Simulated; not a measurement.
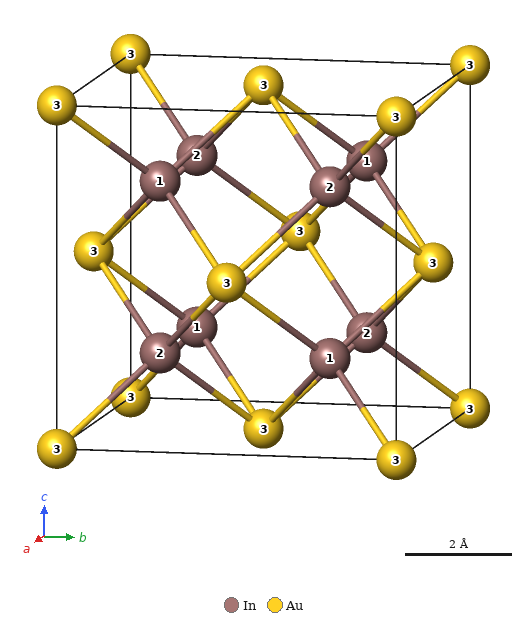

The structure as given in the input (ball-and-stick view of the cell 4 times as large as that of the calculation, set on its symmetry axes, seen slightly off an axis; atoms are numbered from 1 in the order of the input). An atom can appear more than once, as a periodic image. Near neighbours in the periodic cell (some may lie outside the picture): In has 4 Au at 2.84 Å; Au has 8 In at 2.84 Å.

**Single-point calculation, with input and output: In2Au**

- system: In2Au (Fm-3m, 3 atoms in the cell)
- method: DFT, r2SCAN, plane waves, norm-conserving potentials, no spin polarisation

The structure derives from an entry of the Crystallography Open Database. Figures and captions count atoms from 1; the log counts them from 0 in places.

Input file
```yaml
crystal:
  lattice:
    - [0.0, 3.2824194339, 3.2824194339]
    - [3.2824194339, 0.0, 3.2824194339]
    - [3.2824194339, 3.2824194339, 0.0]
  atoms:
    - { symbol: In, position: [0.25, 0.25, 0.25] }
    - { symbol: In, position: [0.75, 0.75, 0.75] }
    - { symbol: Au, position: [0.0, 0.0, 0.0] }
basis:
  ecutwfc: 500
  ecutrho_ratio: 4
kpoints:
  mp_grid: { grid: [10, 10, 10] }
hamiltonian:
  xc: r2scan
  pseudopotentials: { kind: nc }
scf:
  occupations: { method: gaussian, width: 0.05 }
output:
  forces: true
  stress: true
  write_density: true
  write_potential: true
  elf: true
  volumetric_format: npy
```

Launched with:
```bash
dft run input.yaml --threads 4 --pin off --max-ram 7168MiB --backend cpu --events-out ev --progress --plain --runs-dir out
```

Log
```
Warning: basis.ecutwfc = 500 eV is below the records' recommended 1220 eV, and the density's cutoff is lower with it unless basis.ecutrho_ratio is high enough to keep the records' density cutoff: compare with a run at a higher cutoff
Warning: basis.ecutrho_ratio = 4 (ecutrho = 2000 eV) is below the records' recommended 4880 eV
Engine: dft, aarch64-unknown-linux-gnu
Pseudopotentials: kind: nc
Pseudopotential: In, nc, valence charge 13, recommended cutoff 1220 eV (normal), In.nc.paw
Pseudopotential: Au, nc, valence charge 19, recommended cutoff 1034.032677 eV (normal), Au.nc.paw
Functional definition: r2SCAN
  parameter k0 = 0.174
  parameter k1 = 0.065
  parameter a1 = 4.9479
  exchange = r2scan_x(k0 = k0, k1 = k1, a1 = a1)
  correlation = r2scan_c
Crystal: 3 atoms, lattice volume = 70.731 Å³
Basis set: ecut = 500 eV, 1807 PW (Γ), exchange–correlation on 144×144×144 points (64 copies of the dense FFT grid, shifted against one another)
Bands: 27, of which v1, the nominal top of the filled ones, is band 23 counted from 1 (22 counted from 0)
Symmetry: 48 space group operations
Space group: Fm-3m (ITA 225), of the structure as read, at distance tolerance 4.1e-5 Å
k-points: 47 of 1000
Non-local potential: In, projectors of the file, l = 0: 3, l = 1: 3, l = 2: 2, l = 3: 1
Non-local potential: Au, projectors of the file, l = 0: 2, l = 1: 2, l = 2: 2, l = 3: 2
Initial density: superposition of atomic densities (chi_scale 0.1, normalization cell, long waves kept (reshape's long-wave potential 0.00 eV rms))
Initial wavefunctions: pseudopotential atomic-orbital guess
Functional: x = r2scan, c = r2scan; τ floored in thin density (d = 2e-4 eV/Å³)
SCF iter   1: F=—  HF=-7995.928798 eV  |F-HF|=—  |Δ(HF+E_count)|=         —  Δρ=2.41e-1  dr2=2.85e1  dr2_τ=1.48e2  ethr=3.10e-3  ⟨swp⟩=12.6  Hψ=9939  notcnv=0
preconditioner: auto → LDOS  [metal: Δε(μ)=0.017 eV  Ē_g=13.121 eV  σ=0.050 eV  W_gap=0.18  n_scr=14 (ndim 8)  ℏωp=26.9 eV  f_vac=0.022  D(μ)=1.96/eV (n_scr^D=14)  β→1.0]
SCF iter   2: F=—  HF=-7988.420119 eV  |F-HF|=—  |Δ(HF+E_count)|=    7.51e0  Δρ=3.97e-2  dr2=6.49e-1  dr2_τ=1.12e1  ethr=3.10e-3  ⟨swp⟩=7.1  Hψ=4907  notcnv=0  defer=27
SCF iter   3: F=—  HF=-7988.397450 eV  |F-HF|=—  |Δ(HF+E_count)|=   2.27e-2  Δρ=5.18e-3  dr2=1.36e-2  dr2_τ=1.95e-1  ethr=1.44e-3  ⟨swp⟩=5.2  Hψ=3316  notcnv=0  defer=29
SCF iter   4: F=—  HF=-7988.399555 eV  |F-HF|=—  |Δ(HF+E_count)|=   2.11e-3  Δρ=1.20e-3  dr2=1.74e-3  dr2_τ=6.39e-4  ethr=3.02e-5  ⟨swp⟩=4.6  Hψ=3673  notcnv=0  defer=29
SCF iter   5: F=—  HF=-7988.399705 eV  |F-HF|=—  |Δ(HF+E_count)|=   1.50e-4  Δρ=2.12e-4  dr2=2.11e-5  dr2_τ=2.85e-5  ethr=3.88e-6  ⟨swp⟩=3.8  Hψ=2610  notcnv=0  defer=29
SCF iter   6: F=—  HF=-7988.399722 eV  |F-HF|=—  |Δ(HF+E_count)|=   1.66e-5  Δρ=3.33e-5  dr2=4.16e-7  dr2_τ=1.46e-6  ethr=4.68e-8  ⟨swp⟩=4.5  Hψ=3405  notcnv=0  defer=29
SCF iter   7: F=-7988.399722 eV  HF=-7988.399722 eV  |F-HF|=3.58e-10  |Δ(HF+E_count)|=   3.78e-7  Δρ=5.31e-6  dr2=1.51e-8  dr2_τ=1.72e-8  ethr=2.22e-10  ⟨swp⟩=29.7  Hψ=19638  notcnv=0
SCF 1 converged in 7 iterations: F = -7988.399722 eV  dr2 = 1.51e-8
  Residual-converged pass: ⟨swp⟩=1.4  Hψ=1475  notcnv=0  max |occ|·‖R‖ = 7.1e-9 eV (tolerance 1.0e-8 eV)  dr2=1.51e-8  dr2_τ=1.72e-8  max |Δocc| = 1.4e-9
SCF converged after 7 iterations
Free energy (F): -7988.399722 eV
Harris-Foulkes:  -7988.399722 eV  (|F-HF|=3.58e-10)
Internal energy: -7988.397133 eV  (E = F + TS)
E sigma→0 (E₀):  -7988.398428 eV
Entropy (-TS):   -0.002589 eV (-0.863 meV/atom)
Fermi energy:    12.566568 eV
--- Per-component energies (eV) ---
  E_band       = -392.397455
  E_kinetic    = 3455.415277
  E_local      = -5859.242291  (includes V_loc(G=0)·N_el)
  E_nonlocal   = -455.272702
  E_hartree    = 1838.593484
  E_xc         = -2180.180750
  E_vxc        = -1316.143535  (∫ρ·V_xc dr)
  E_vtau       = 105.654991  (kinetic-family band-sum trace: ∫τ·v_τ [+ j·A + Jᵃ·Aᵃ] dr)
  E_ewald      = -4787.710151
  E_smearing   = -0.002589  (= −TS)
  E_closure    = -0.000000  (closes the sum)
  Σ components = -7988.399722   (vs F -7988.399722, Δ=0.00e0)
--- Forces (eV/Å), atoms counted from 1 ---
  atom   1  In    -0.00000000    -0.00000000    -0.00000000
  atom   2  In    -0.00000000    -0.00000000     0.00000000
  atom   3  Au    -0.00000000     0.00000000     0.00000000
  max |Σ_I F_I| component: 5.55e-17 eV/Å
--- Stress (GPa, compression-positive) ---
       -2.672910       0.000000      -0.000000
        0.000000      -2.672910       0.000000
       -0.000000      -0.000000      -2.672910
  P = ⅓ Tr σ = -2.6729 GPa (-26.729 kbar)
--- Band table (eV; the first three rows and the last of 47) ---
  k-point 0: bands = ["-95.8885", "-46.9586", "-46.9586", "-46.9586", "-2.7482", "-2.7482", "-2.7482", "-2.5692", "-2.5692", "-2.4840", "-2.4840", "-2.4840", "-2.3520", "-2.3520", "2.4502", "6.7406", "6.7406", "6.7406", "7.6444", "7.6444", "12.7327", "15.6120", "15.6120", "15.6120", "16.4517", "16.4517", "16.4517"]
  k-point 1: bands = ["-95.8951", "-46.9587", "-46.9587", "-46.9587", "-2.7806", "-2.7356", "-2.7356", "-2.6535", "-2.6535", "-2.5706", "-2.5706", "-2.5343", "-2.3599", "-2.3599", "2.5640", "6.6659", "6.7757", "6.7757", "7.6217", "7.6217", "12.5165", "14.4250", "15.1647", "15.1647", "16.4807", "16.7486", "16.7486"]
  k-point 2: bands = ["-95.8851", "-46.9586", "-46.9586", "-46.9586", "-2.6656", "-2.6656", "-2.6188", "-2.6143", "-2.6143", "-2.5173", "-2.5173", "-2.4033", "-2.3693", "-2.3693", "2.9223", "6.4753", "6.8684", "6.8684", "7.5975", "7.5975", "11.3232", "13.9159", "14.5136", "14.5136", "16.4926", "16.8111", "16.8111"]
  k-point 46: bands = ["-95.8715", "-46.9586", "-46.9586", "-46.9585", "-2.8542", "-2.5906", "-2.5272", "-2.5174", "-2.3839", "-2.3814", "-2.3666", "-2.3350", "-2.3246", "-2.2896", "5.9638", "6.0219", "6.7885", "7.2550", "7.4670", "7.9202", "8.1986", "8.9526", "10.4451", "15.1626", "17.2838", "17.4017", "19.4477"]
```

File rho_z.tsv
```
# z_ang	rho[e/angstrom^3]
# format = dft-planar-average/11
# lattice	0.000000000	3.282419434	3.282419434
# lattice	3.282419434	0.000000000	3.282419434
# lattice	3.282419434	3.282419434	0.000000000
# sites	3
# site	49	1.641209717	1.641209717	1.641209717
# site	49	4.923629151	4.923629151	4.923629151
# site	79	0.000000000	0.000000000	0.000000000
0.000000	1.005730e0
0.128946	1.005284e0
0.257891	9.963438e-1
0.386837	9.684666e-1
0.515782	9.255978e-1
0.644728	8.760229e-1
0.773674	8.165674e-1
0.902619	7.494774e-1
1.031565	6.916578e-1
1.160511	6.510432e-1
1.289456	6.228098e-1
1.418402	5.983782e-1
1.547347	5.531188e-1
1.676293	4.627825e-1
1.805239	3.456637e-1
1.934184	2.475801e-1
2.063130	1.908734e-1
2.192075	1.668526e-1
2.321021	1.607802e-1
2.449967	1.668526e-1
2.578912	1.908734e-1
2.707858	2.475801e-1
2.836803	3.456637e-1
2.965749	4.627825e-1
3.094695	5.531188e-1
3.223640	5.983782e-1
3.352586	6.228098e-1
3.481532	6.510432e-1
3.610477	6.916578e-1
3.739423	7.494774e-1
3.868368	8.165674e-1
3.997314	8.760229e-1
4.126260	9.255978e-1
4.255205	9.684666e-1
4.384151	9.963438e-1
4.513096	1.005284e0
```

File v_z.tsv
```
# z_ang	v_es[eV]	v_tot[eV]
# format = dft-planar-average/11
# xc	r2scan
# density_cutoff_ev	2000
# datasets	In=:simpson_from_first_knot	Au=:simpson_from_first_knot
# lattice	0.000000000	3.282419434	3.282419434
# lattice	3.282419434	0.000000000	3.282419434
# lattice	3.282419434	3.282419434	0.000000000
# sites	3
# site	49	1.641209717	1.641209717	1.641209717
# site	49	4.923629151	4.923629151	4.923629151
# site	79	0.000000000	0.000000000	0.000000000
0.000000	-1.553891e0	-1.624861e1
0.128946	-1.372440e0	-1.590711e1
0.257891	-8.453283e-1	-1.511419e1
0.386837	-5.741243e-2	-1.410260e1
0.515782	7.581429e-1	-1.301459e1
0.644728	1.319588e0	-1.221458e1
0.773674	1.462035e0	-1.192380e1
0.902619	1.296751e0	-1.194802e1
1.031565	1.202887e0	-1.185261e1
1.160511	1.507343e0	-1.122819e1
1.289456	2.361597e0	-9.920331e0
1.418402	3.755102e0	-7.990613e0
1.547347	5.528058e0	-5.554073e0
1.676293	7.390645e0	-2.955848e0
1.805239	9.081460e0	-5.795955e-1
1.934184	1.042328e1	1.379933e0
2.063130	1.134325e1	2.764529e0
2.192075	1.186888e1	3.495854e0
2.321021	1.203595e1	3.698362e0
2.449967	1.186888e1	3.495854e0
2.578912	1.134325e1	2.764529e0
2.707858	1.042328e1	1.379933e0
2.836803	9.081460e0	-5.795955e-1
2.965749	7.390645e0	-2.955848e0
3.094695	5.528058e0	-5.554073e0
3.223640	3.755102e0	-7.990613e0
3.352586	2.361597e0	-9.920331e0
3.481532	1.507343e0	-1.122819e1
3.610477	1.202887e0	-1.185261e1
3.739423	1.296751e0	-1.194802e1
3.868368	1.462035e0	-1.192380e1
3.997314	1.319588e0	-1.221458e1
4.126260	7.581429e-1	-1.301459e1
4.255205	-5.741243e-2	-1.410260e1
4.384151	-8.453283e-1	-1.511419e1
4.513096	-1.372440e0	-1.590711e1
```

Results in brief

- outcome: converged
- space group (tolerance 0.01 Å): Fm-3m (225)
- electrons treated: 45
- free energy: −7988.3997 eV
- Fermi energy: 12.567 eV
- pressure: −2.67 GPa
- largest force (length of the vector): under 0.001 eV/Å
- hardware: 4 threads of Arm Neoverse V2, 24 GiB of memory available, shared host
- wall time: 6 s (CPU time 23 s)
- peak memory: 0.58 GiB

Notes

Settings chosen away from the usual ones: hamiltonian.pseudopotentials = {"kind": "nc"}. Warnings of the run: the cutoff is below the recommended one. Spin–orbit coupling is left out, which matters for Au.
